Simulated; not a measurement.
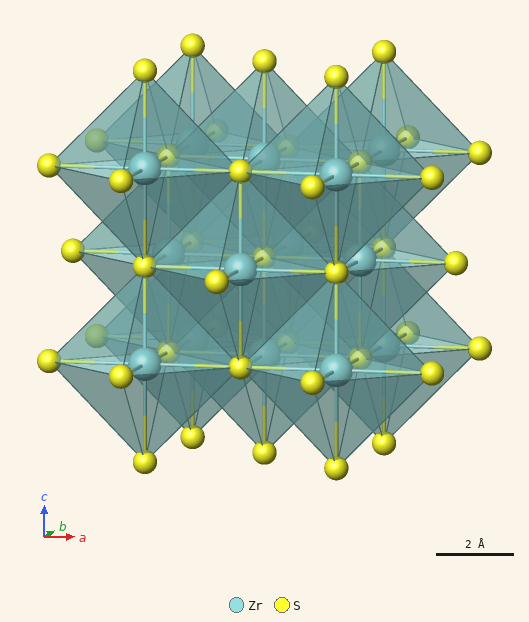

**Figure 1.** The input geometry (polyhedral view of the cell 4 times as large as that of the calculation, set on its symmetry axes, seen slightly off an axis; polyhedra are completed across the faces of the cell).

## Single-point calculation, with input and output: ZrS

- system: ZrS (Fm-3m, 2 atoms in the cell)
- method: DFT, PBEsol, plane waves, PAW, no spin polarisation

The structure derives from an entry of the Crystallography Open Database.

**Input file**
```yaml
crystal:
  lattice:
    - [0.0, 2.5846103933, 2.5846103933]
    - [2.5846103933, 0.0, 2.5846103933]
    - [2.5846103933, 2.5846103933, 0.0]
  atoms:
    - { symbol: Zr, position: [0.0, 0.0, 0.0] }
    - { symbol: S, position: [0.5, 0.5, 0.5] }
basis:
  ecutwfc: 420
  ecutrho_ratio: 8
kpoints:
  mp_grid: { grid: [14, 14, 14] }
hamiltonian:
  xc: pbesol
scf:
  occupations: { method: fermi_dirac, width: 0.15 }
  convergence: { dr2_threshold: 1.0e-05 }
output:
  forces: true
  eigenvalues: true
  stress: true
```

Hardware: 1 thread of Intel Xeon (Granite Rapids), 32 GiB of memory available, shared host.

Launched with:
```bash
dft run input.yaml --threads 1 --pin off --max-ram 3072MiB --backend cpu --events-out ev --progress --plain --runs-dir out
```

**What the program printed**
```
Warning: scf.convergence.dr2_threshold = 1e-5 eV is looser than this run's default, which is 1e-7 eV or tighter. The error in the forces grows as the threshold's square root, so leave the key out unless less accurate forces are enough
Warning: output.stress: scf.convergence.dr2_threshold = 1e-5 eV is looser than the 2e-10 eV advised for a printed stress (1e-10 eV for each atom of the cell: 2). What an SCF threshold leaves in a stress goes as its square root, and in the free energy as the threshold itself, and one threshold admits the most on a small cell: of the crystals measured, under no hybrid functional and no lock of the moments, on runs that ended without the residual-converged pass, on stresses that held no estimate of that error, the worst erred by over 100 MPa in a component at 1e-7 eV an atom and by under 5 at 1e-10. Set scf.convergence.dr2_threshold to 2e-10 eV or tighter. The threshold is an SCF's pass mark: one that does not reach it within its budget of iterations ends unconverged, or closes short of it on a stop that the run arms, and scf.convergence.dr2_threshold's page says what that costs each kind of run
band count auto-derived: 14 (N_el = 18.0; filled up to band 9; 13 by the electrons, moments and atoms)
Engine: dft, x86_64-unknown-linux-gnu
Pseudopotentials: kind: paw
Pseudopotential: Zr, paw, valence charge 12, recommended cutoff 420 eV (normal), Zr.paw
Pseudopotential: S, paw, valence charge 6, recommended cutoff 420 eV (normal), S.paw
Functional definition: PBEsol
  exchange = pbesol_x
  correlation = pbesol_c
Crystal: 2 atoms, lattice volume = 34.531 Å³
Basis set: ecut = 420 eV, 645 PW (Γ), exchange–correlation on 72×72×72 points (8 copies of the dense FFT grid, shifted against one another)
Bands: 14, of which v1, the nominal top of the filled ones, is band 9 counted from 1 (8 counted from 0)
Symmetry: 48 space group operations
Space group: Fm-3m (ITA 225), of the structure as read, at distance tolerance 3.3e-5 Å
k-points: 104 of 2744
Non-local potential: Zr, projectors of the file, l = 0: 3, l = 1: 2, l = 2: 2, l = 3: 2
Non-local potential: S, projectors of the file, l = 0: 2, l = 1: 2, l = 2: 2
PAW form: soft (Blöchl's): semilocal exchange-correlation on the pseudo side does not see the compensation charge
PAW frozen core: Zr, regenerated for the run's functional, and the local potential with it (the file was generated under x = pbe(κ = 0.804, μ = 0.2195149727645171), c = pbe(β = 0.06672455060314922))
PAW frozen core: S, regenerated for the run's functional, and the local potential with it (the file was generated under x = pbe(κ = 0.804, μ = 0.2195149727645171), c = pbe(β = 0.06672455060314922))
PAW one-centre angular grid: Zr, 590 points (default); XC on 64 Gauss nodes
PAW one-centre angular grid: S, 110 points (default); XC on 64 Gauss nodes
Initial density: superposition of atomic densities (neutral atoms: chi_scale 0, normalization atom), corrected by the library's trained network
Initial wavefunctions: pseudopotential atomic-orbital guess
Functional: x = pbesol(κ = 0.804, μ = 0.12345679012345678), c = pbesol(β = 0.046)
SCF iter   1: F=—  HF=-5016.655053 eV  |F-HF|=—  |Δ(HF+E_count)|=         —  Δρ=4.02e-3  dr2=6.50e-3  ethr=1.77e-3  ⟨swp⟩=5.1  Hψ=7951  notcnv=0
preconditioner: auto → Kerker (q_TF=auto, 2.448 Å⁻¹)  [metal: Δε(μ)=0.003 eV  Ē_g=9.547 eV  σ=0.150 eV  W_gap=0.01  n_scr=14 (ndim 8)  ℏωp=20.0 eV  f_vac=0.000  D(μ)=1.30/eV (n_scr^D=14)]
SCF iter   2: F=—  HF=-5016.651589 eV  |F-HF|=—  |Δ(HF+E_count)|=   3.46e-3  Δρ=2.49e-3  dr2=2.44e-3  ethr=3.61e-5  ⟨swp⟩=1.6  Hψ=2456  notcnv=0
SCF iter   3: F=—  HF=-5016.650919 eV  |F-HF|=—  |Δ(HF+E_count)|=   6.70e-4  Δρ=3.95e-4  dr2=3.18e-5  ethr=1.36e-5  ⟨swp⟩=2.2  Hψ=2145  notcnv=0
iter 4 did not close the SCF: its close was put off for the readings that it lacked (scf_convergence_deferred on its scf_iter line)
SCF iter   4: F=-5016.650920 eV  HF=-5016.650921 eV  |F-HF|=1.02e-6  |Δ(HF+E_count)|=   1.39e-6  Δρ=1.18e-4  dr2=5.37e-6  ethr=1.77e-7  ⟨swp⟩=2.7  Hψ=2367  notcnv=0
iter 5 did not close the SCF: its close was put off for the readings that it lacked (scf_convergence_deferred on its scf_iter line)
SCF iter   5: F=-5016.650920 eV  HF=-5016.650920 eV  |F-HF|=5.41e-8  |Δ(HF+E_count)|=   4.88e-7  Δρ=2.79e-5  dr2=3.12e-7  ethr=2.99e-8  ⟨swp⟩=1.5  Hψ=1664  notcnv=0
SCF iter   6: F=-5016.650920 eV  HF=-5016.650920 eV  |F-HF|=1.22e-8  |Δ(HF+E_count)|=   8.39e-9  Δρ=7.07e-6  dr2=2.15e-8  ethr=1.73e-9  ⟨swp⟩=2.0  Hψ=4176  notcnv=0
SCF 1 converged in 6 iterations: F = -5016.650920 eV  dr2 = 2.15e-8
  greatest PAW one-centre occupation: 0.996 electrons in one spin orbital (limit 2), on the Zr atom at site 0 (counted from 0), in its partial waves of l = 0
SCF converged after 6 iterations
Free energy (F): -5016.650920 eV
Harris-Foulkes:  -5016.650920 eV  (|F-HF|=1.22e-8)
Internal energy: -5016.555258 eV  (E = F + TS)
E sigma→0 (E₀):  -5016.603089 eV
Entropy (-TS):   -0.095663 eV (-47.831 meV/atom)
Fermi energy:    15.227458 eV
--- Per-component energies (eV) ---
  E_band       = -60.553250
  E_kinetic    = 446.459099
  E_local      = -673.269158  (includes V_loc(G=0)·N_el)
  E_nonlocal   = 109.541729
  E_hartree    = 212.588557
  E_xc         = -259.631702
  E_vxc        = -281.857281  (∫ρ·V_xc dr)
  E_paw        = -3484.442788  (= ΣΔE_a)
  E_vpaw       = -86.607226  (= ΣTr[D̂ρ^β])
  E_aug_tail   = -0.000002  (compensation charges beyond the density's cutoff)
  E_ewald      = -1368.028662
  E_core_change = 0.227670  (= ΣΔE_core)
  E_smearing   = -0.095663  (= −TS)
  E_closure    = 0.000000  (closes the sum)
  Σ components = -5016.650920   (vs F -5016.650920, Δ=0.00e0)
--- Forces (eV/Å), atoms counted from 1 ---
  atom   1  Zr    -0.00000000     0.00000000     0.00000000
  atom   2  S      0.00000000    -0.00000000     0.00000000
  max |Σ_I F_I| component: 2.63e-30 eV/Å
--- Stress (GPa, compression-positive) ---
       -0.004409      -0.000000      -0.000000
        0.000000      -0.004409       0.000000
       -0.000000      -0.000000      -0.004409
  P = ⅓ Tr σ = -0.0044 GPa (-0.044 kbar)
--- Band table (eV; the first three rows and the last of 104) ---
  k-point 0: bands = ["-34.5294", "-12.5257", "-12.5257", "-12.5257", "-0.7830", "11.7376", "11.7376", "11.7376", "13.7801", "13.7801", "13.7801", "14.5008", "14.5008", "17.4382"]
  k-point 1: bands = ["-34.5277", "-12.5480", "-12.5276", "-12.5276", "-0.7105", "11.3078", "11.4419", "11.4419", "13.9079", "13.9079", "13.9579", "14.8807", "14.8807", "17.7452"]
  k-point 2: bands = ["-34.5231", "-12.6095", "-12.5326", "-12.5326", "-0.5026", "10.4043", "10.8562", "10.8562", "14.2131", "14.2131", "14.2468", "15.7888", "15.7888", "18.5236"]
  k-point 103: bands = ["-34.4854", "-12.7787", "-12.7345", "-12.6768", "0.4444", "9.0540", "9.1296", "9.3733", "14.6278", "15.9117", "17.0688", "17.8089", "17.8682", "22.5038"]
```

**Summary**

| quantity | value |
| --- | --- |
| outcome | converged |
| space group (tolerance 0.01 Å) | Fm-3m (225) |
| electrons treated | 18 |
| free energy | −5016.6509 eV |
| Fermi energy | 15.227 eV |
| gap on the k-point mesh | none (metallic) |
| pressure | 0.00 GPa |
| largest force (length of the vector) | under 0.001 eV/Å |
| wall time | 1.7 s |
| peak memory | 0.42 GiB |

**Notes**

Settings chosen away from the usual ones: scf.convergence.dr2_threshold set to 1e-05; basis.ecutrho_ratio set to 8. These settings are looser than, or depart from, a standard set-up, so the numbers are not reference values for this system. Results for this metal are sensitive to the k-point mesh. The program warns: the SCF threshold is loose for the printed forces; the SCF threshold is looser than advised for the printed stress.
